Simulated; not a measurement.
**CH4BNO: a spread of methods and bases**

How do the results and run time of CH4BNO respond when the settings are drawn wide?

Method: the settings change from run to run; program: unnamed code, Gaussian basis.

1 further run of the same task is left out (it didn't finish).

## (1) The relaxed structure

An earlier PBE0-D4 in a triple-zeta def2 set relaxation fixed the geometry.

8 atoms, charge 0, spin multiplicity 1.

Atoms are counted from 1 here; the program's logs count them from 0.

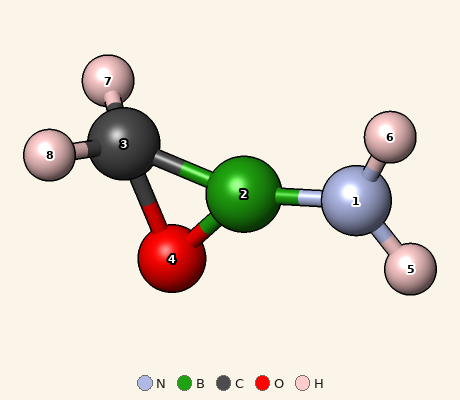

The geometry (nitrogen light blue, boron green, carbon dark grey, oxygen red, hydrogen pink); atoms are numbered from 1 in the order of the file.

Geometry (Å):

```xyz
8

N    -0.87683    1.18882   -0.29671
B    -0.08020    0.06303   -0.18836
C     0.78935   -0.97504    0.47145
O     0.40367   -0.92041   -0.97302
H    -1.28669    1.48099   -1.16701
H    -1.09114    1.77793    0.48631
H     0.37864   -1.84144    0.98386
H     1.85551   -0.83078    0.62769
```

## (2) wB97/x2c-TZVPPall

This run has atoms shaken by 0.03 Å, density fitting with cc-pVTZ-jkfit.

File in.yaml:

```yaml
crystal:
  periodic: [false, false, false]
  atoms:
    - {symbol: N, position_ang: [-0.869383, 1.187780, -0.304115]}
    - {symbol: B, position_ang: [-0.138110, 0.031518, -0.162033]}
    - {symbol: C, position_ang: [0.801803, -0.985145, 0.484080]}
    - {symbol: O, position_ang: [0.430577, -0.912571, -0.992162]}
    - {symbol: H, position_ang: [-1.285126, 1.512714, -1.175341]}
    - {symbol: H, position_ang: [-1.060561, 1.767352, 0.465815]}
    - {symbol: H, position_ang: [0.371129, -1.866091, 0.994014]}
    - {symbol: H, position_ang: [1.822101, -0.848558, 0.582375]}
basis:
  gaussian: {orbitals: x2c-TZVPPall, fitting: {mean_field: cc-pVTZ-jkfit}}
hamiltonian: {xc: {name: wB97}}
output: {forces: true}
```

On the command line:

```bash
> dft run in.yaml --threads 2 --pin off --events-out ev --progress --plain --max-ram 4352MiB
```

Standard output:

```text
Functional definition: wB97
  name "wB97"
  cite "Chai & Head-Gordon, J. Chem. Phys. 128, 084106 (2008) doi:10.1063/1.2834918"
  cite "Becke, J. Chem. Phys. 107, 8554 (1997) doi:10.1063/1.475007"
  parameter omega = 0.4/bohr
  parameter cx1 = 1.13116
  parameter cx2 = -2.74915
  parameter cx3 = 12.0900
  parameter cx4 = -5.71642
  parameter css1 = -2.55352
  parameter css2 = 11.8926
  parameter css3 = -26.9452
  parameter css4 = 17.0927
  parameter cos1 = 3.99051
  parameter cos2 = -17.0066
  parameter cos3 = 1.07292
  parameter cos4 = 8.88211
  # The coefficients of nought are those of the uniform gas.
  exchange = spin_sum(e_x_unif_sr(omega)*poly(b97_u_x, 1, cx1, cx2, cx3, cx4)) + exact_x_lr(omega)
  correlation = spin_sum(e_c_pw_same_spin*poly(b97_u_same, 1, css1, css2, css3, css4))
      + integral(e_c_pw_opposite_spin*poly(b97_u_opposite, 1, cos1, cos2, cos3, cos4))
436 factors; integrals over basis functions are off by at most 7.0e-1 eV
436 factors; integrals over basis functions are off by at most 4.3e-6 eV
mean field evaluation 1: about -5314.9465 eV, gradient 5.5e1 eV
mean field evaluation 2: about -5315.9731 eV, gradient 5.2e1 eV
mean field evaluation 4: about -5320.3702 eV, gradient 2.7e0 eV
mean field evaluation 8: about -5320.3876 eV, gradient 4.2e-2 eV
mean field evaluation 16: about -5320.3876 eV, gradient 1.1e-5 eV
mean field -5320.38756435 eV, -195.5206367018 hartree, gradient 1.1e-5 eV, S^2 0.000000; 0 other end points of the search recorded, 0 dependent functions left out
the calculation of the forces begins
reference -5320.38755471 eV, -195.5206363474 hartree; 15, 15 occupied and 165, 165 virtual orbitals, 436 factors
Total energy: -5320.38755471 eV, -195.5206363474 hartree
Relativity: scalar
Atom 0 at    -0.869383     1.187780    -0.304115 Å, force    -0.624983     0.156016    -1.037768 eV/Å
Atom 1 at    -0.138110     0.031518    -0.162033 Å, force     1.647023    -1.001513    -0.823453 eV/Å
Atom 2 at     0.801803    -0.985145     0.484080 Å, force    -2.834963    -0.454669    -0.796827 eV/Å
Atom 3 at     0.430577    -0.912571    -0.992162 Å, force    -0.660683     0.285951     1.136838 eV/Å
Atom 4 at    -1.285126     1.512714    -1.175341 Å, force     0.357604    -0.350674     0.484359 eV/Å
Atom 5 at    -1.060561     1.767352     0.465815 Å, force    -0.275477     0.651891     0.838033 eV/Å
Atom 6 at     0.371129    -1.866091     0.994014 Å, force     0.405115     0.345833    -0.344362 eV/Å
Atom 7 at     1.822101    -0.848558     0.582375 Å, force     1.986364     0.367165     0.543180 eV/Å
Dipole moment:    -0.251821     0.417986     0.283635 e Å
```

Run time: 4.9 s. Hardware: 2 threads of Arm Neoverse V1, shared host.

Largest force 2.980 eV/Å, dipole 2.71 D.

## (3) RPA/6-31++G**

Options: charge +1, multiplicity 2, correlated electrons set to outside_noble_gas, the search for lower states set to off.

File in.yaml:

```yaml
crystal:
  periodic: [false, false, false]
  atoms:
    - {symbol: N, position_ang: [-0.876832, 1.188820, -0.296709]}
    - {symbol: B, position_ang: [-0.080203, 0.063028, -0.188359]}
    - {symbol: C, position_ang: [0.789354, -0.975043, 0.471447]}
    - {symbol: O, position_ang: [0.403666, -0.920406, -0.973024]}
    - {symbol: H, position_ang: [-1.286694, 1.480989, -1.167009]}
    - {symbol: H, position_ang: [-1.091139, 1.777931, 0.486307]}
    - {symbol: H, position_ang: [0.378638, -1.841443, 0.983857]}
    - {symbol: H, position_ang: [1.855510, -0.830779, 0.627689]}
basis:
  gaussian: {orbitals: "6-31++G**"}
total_charge: 1
magnetization: {spin_polarized: true, initial_magnetization: 1}
hamiltonian: {xc: {name: HSE06}}
correlation: {method: rpa, electrons: outside_noble_gas}
scf: {lower_state_search: off}
```

Same command.

Standard output:

```text
Functional definition: HSE06
  name "HSE06"
  cite "Heyd, Scuseria & Ernzerhof, J. Chem. Phys. 118, 8207 (2003) doi:10.1063/1.1564060"
  cite "Krukau, Vydrov, Izmaylov & Scuseria, J. Chem. Phys. 125, 224106 (2006) doi:10.1063/1.2404663"
  cite "Heyd & Scuseria, J. Chem. Phys. 120, 7274 (2004) doi:10.1063/1.1668634"
  cite "Ernzerhof & Perdew, J. Chem. Phys. 109, 3313 (1998) doi:10.1063/1.476928"
  cite "Perdew, Burke & Ernzerhof, Phys. Rev. Lett. 77, 3865 (1996) doi:10.1103/PhysRevLett.77.3865"
  parent pbe
  parameter a = 0.25
  parameter omega = 0.11/bohr
  # The whole range is PBE's own exchange, as in plane waves. The composition of these papers is wPBEh.
  exchange = pbe_x - a*pbe_x_sr(omega) + a*exact_x_sr(omega)
  correlation = pbe_c
these checks for a lower state are left out or cut short: stability, starts, cluster_reference, orbital_swaps, neighbouring_geometries, increment
903 factors; integrals over basis functions are off by at most 1.1e-3 eV
116 factors; integrals over basis functions are off by at most 9.2e-7 eV
mean field evaluation 1: about -5285.5217 eV, gradient 6.1e1 eV
mean field evaluation 2: about -5285.7795 eV, gradient 6.1e1 eV
mean field evaluation 4: about -5297.3503 eV, gradient 2.3e1 eV
mean field evaluation 8: about -5300.0215 eV, gradient 6.4e-1 eV
mean field evaluation 16: about -5300.0456 eV, gradient 3.4e-2 eV
mean field evaluation 32: about -5300.1630 eV, gradient 2.8e-2 eV
mean field -5300.16304959 eV, -194.7773994930 hartree, gradient 3.0e-6 eV, S^2 0.769987; 0 other end points of the search recorded, 0 dependent functions left out
4 core orbitals not correlated: weight in the atoms' cores, before any rotation towards them, 1.000 or more for the frozen orbitals, at most 0.000 for the correlated occupied ones
reference -5275.03190843 eV, -193.8538470899 hartree; 11, 10 occupied and 85, 86 virtual orbitals, 903 factors
Total energy: -5297.64132633 eV, -194.6847278725 hartree
Checks for a lower state left out: stability, starts, cluster_reference, orbital_swaps, neighbouring_geometries, increment
```

It took 4.7 s on 2 threads of Arm Neoverse V1, shared host.

⟨S²⟩ 0.770.

## (4) wB97X-V/x2c-TZVPPall

This run has charge -1, multiplicity 2, restricted open-shell orbitals, high accuracy.

Edit in.yaml of step 3 so:

```diff
@@ -12,7 +12,6 @@
 basis:
-  gaussian: {orbitals: "6-31++G**"}
-total_charge: 1
-magnetization: {spin_polarized: true, initial_magnetization: 1}
-hamiltonian: {xc: {name: HSE06}}
-correlation: {method: rpa, electrons: outside_noble_gas}
-scf: {lower_state_search: off}
+  gaussian: {orbitals: x2c-TZVPPall}
+total_charge: -1
+magnetization: {spin_polarized: false, initial_magnetization: 1}
+hamiltonian: {xc: {name: wB97X-V}}
+accuracy: high
```

Same command.

Standard output:

```text
Functional definition: wB97X-V
  name "wB97X-V"
  cite "Mardirossian & Head-Gordon, Phys. Chem. Chem. Phys. 16, 9904 (2014) doi:10.1039/C3CP54374A"
  cite "Becke, J. Chem. Phys. 107, 8554 (1997) doi:10.1063/1.475007"
  cite "Vydrov & Van Voorhis, J. Chem. Phys. 133, 244103 (2010) doi:10.1063/1.3521275"
  parameter omega = 0.3/bohr
  parameter cx = 0.167
  parameter cx1 = 0.603
  parameter cx2 = 1.194
  parameter css0 = 0.556
  parameter css1 = -0.257
  parameter cos0 = 1.219
  parameter cos1 = -1.850
  parameter b = 6.0
  parameter c = 0.01
  exchange = spin_sum(e_x_unif_sr(omega)*poly(b97_u_x, 1 - cx, cx1, cx2)) + cx*exact_x_sr(omega) + exact_x_lr(omega)
  correlation = spin_sum(e_c_pw_same_spin*poly(b97_u_same, css0, css1))
      + integral(e_c_pw_opposite_spin*poly(b97_u_opposite, cos0, cos1)) + vv10(b, c)
3142 factors; integrals over basis functions are off by at most 6.8e-9 eV
379 factors; integrals over basis functions are off by at most 1.4e-9 eV
mean field evaluation 1: about -5314.8929 eV, gradient 3.1e1 eV
mean field evaluation 2: about -5314.9952 eV, gradient 3.1e1 eV
mean field evaluation 4: about -5317.3089 eV, gradient 3.4e0 eV
mean field evaluation 8: about -5317.3706 eV, gradient 4.5e-1 eV
mean field evaluation 16: about -5317.3756 eV, gradient 1.7e-2 eV
mean field evaluation 32: about -5317.3756 eV, gradient 5.8e-6 eV
mean field -5317.37557457 eV, -195.4099481187 hartree, gradient 3.1e-8 eV, S^2 0.750000; 6 other end points of the search recorded, 0 dependent functions left out
reference -5317.37557472 eV, -195.4099481242 hartree; 16, 15 occupied and 164, 165 virtual orbitals, 3142 factors
Total energy: -5317.37557472 eV, -195.4099481242 hartree
Relativity: scalar
```

Run time: 2 min. Hardware: 2 threads of Arm Neoverse V1, shared host; peak memory 1.2 GiB.

## (5) wPBEh/cc-pVTZ

Edit in.yaml of step 4 so:

```diff
@@ -12,6 +12,4 @@
 basis:
-  gaussian: {orbitals: x2c-TZVPPall}
-total_charge: -1
-magnetization: {spin_polarized: false, initial_magnetization: 1}
-hamiltonian: {xc: {name: wB97X-V}}
-accuracy: high
+  gaussian: {orbitals: cc-pVTZ}
+hamiltonian: {xc: {name: wPBEh}}
+output: {forces: true}
```

Launched as before.

Standard output:

```text
Functional definition: wPBEh
  name "wPBEh"
  cite "Heyd, Scuseria & Ernzerhof, J. Chem. Phys. 118, 8207 (2003) doi:10.1063/1.1564060"
  cite "Krukau, Vydrov, Izmaylov & Scuseria, J. Chem. Phys. 125, 224106 (2006) doi:10.1063/1.2404663"
  cite "Heyd & Scuseria, J. Chem. Phys. 120, 7274 (2004) doi:10.1063/1.1668634"
  cite "Ernzerhof & Perdew, J. Chem. Phys. 109, 3313 (1998) doi:10.1063/1.476928"
  cite "Perdew, Burke & Ernzerhof, Phys. Rev. Lett. 77, 3865 (1996) doi:10.1103/PhysRevLett.77.3865"
  parent pbe
  parameter a = 0.25
  parameter omega = 0.11/bohr
  exchange = wpbe_x - a*pbe_x_sr(omega) + a*exact_x_sr(omega)
  correlation = pbe_c
970 factors; their error is unknown
90 factors; integrals over basis functions are off by at most 5.5e-7 eV
mean field evaluation 1: about -5304.3075 eV, gradient 6.7e1 eV
mean field evaluation 2: about -5298.2220 eV, gradient 8.5e1 eV
mean field evaluation 4: about -5312.7270 eV, gradient 5.4e0 eV
mean field evaluation 8: about -5312.7790 eV, gradient 6.2e-2 eV
mean field evaluation 16: about -5312.7718 eV, gradient 1.6e-5 eV
mean field -5312.77183607 eV, -195.2407638494 hartree, gradient 1.6e-5 eV, S^2 0.000000; 0 other end points of the search recorded, 0 dependent functions left out
the calculation of the forces begins
reference -5312.77187133 eV, -195.2407651453 hartree; 15, 15 occupied and 161, 161 virtual orbitals, 970 factors
Total energy: -5312.77187133 eV, -195.2407651453 hartree
Atom 0 at    -0.876832     1.188820    -0.296709 Å, force    -0.036114     0.052557    -0.000581 eV/Å
Atom 1 at    -0.080203     0.063028    -0.188359 Å, force     0.008098    -0.014953    -0.010219 eV/Å
Atom 2 at     0.789354    -0.975043     0.471447 Å, force     0.029176    -0.024875     0.048936 eV/Å
Atom 3 at     0.403666    -0.920406    -0.973024 Å, force    -0.010772     0.004425    -0.030396 eV/Å
Atom 4 at    -1.286694     1.480989    -1.167009 Å, force     0.018877    -0.012217     0.043414 eV/Å
Atom 5 at    -1.091139     1.777931     0.486307 Å, force     0.007278    -0.024582    -0.039307 eV/Å
Atom 6 at     0.378638    -1.841443     0.983857 Å, force     0.017407     0.027197    -0.012201 eV/Å
Atom 7 at     1.855510    -0.830779     0.627689 Å, force    -0.033950    -0.007552     0.000353 eV/Å
Dipole moment:    -0.229125     0.417700     0.235357 e Å
```

It took 3 s on 2 threads of Arm Neoverse V1, shared host.

Largest force 0.064 eV/Å, dipole 2.55 D.

(Continued in part 2 of 2.)
